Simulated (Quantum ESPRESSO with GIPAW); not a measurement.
# Al₂PH₃O₇: what parts the ²⁷Al shieldings of Al(2) and Al(1)

Al₂PH₃O₇, monoclinic, space group C2/m (No. 12). GIPAW with PBEsol, as programmed for Quantum ESPRESSO, gave the shielding tensors, after the atoms had been relaxed with PBEsol-D3(BJ) in the given cell. The method adds up four parts: the currents of the core electrons, of the valence electrons as smooth waves, and two corrections for what these waves miss close to the nucleus, one diamagnetic and one paramagnetic.

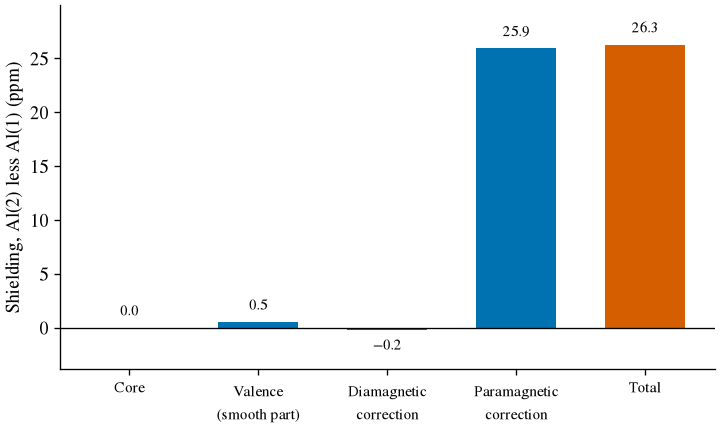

| site | neighbours | core | valence | diamagnetic corr. | paramagnetic corr. | shielding (ppm) |
| --- | --- | --- | --- | --- | --- | --- |
| Al(1) | five O at 1.79 to 2.03 Å | 765.9 | −18.3 | 2.2 | −226.8 | 523.0 |
| Al(2) | six O at 1.86 to 2.02 Å | 765.9 | −17.8 | 2.0 | −200.8 | 549.3 |

Al(2) is shielded by 26.3 ppm more than Al(1). Most of this, 25.9 ppm, comes from the paramagnetic correction. The core, though it shields strongly, is taken from the free atom and drops out of the difference. Paramagnetic currents need empty states that the field can mix in, so they answer to bonding far more than diamagnetic ones do.

Values given without a source come from calculations.

Measured cost of this study's runs, whether or not they are used above (PBEsol, Al2PH3O7, 26 atoms, k-mesh 2×2×3, cutoff 40 Ry), all on 4 MPI ranks of Arm Neoverse V1, shared host:

| program | run | wall time |
| --- | --- | --- |
| Quantum ESPRESSO's pw.x | SCF | 2.3 min |
| Quantum ESPRESSO's gipaw.x | NMR shieldings | 14 min |

Each time is that of one step. Some steps read the files of earlier runs, which need not all be listed here.

[This study's Quantum ESPRESSO runs used a patched development version (8.0dev).]
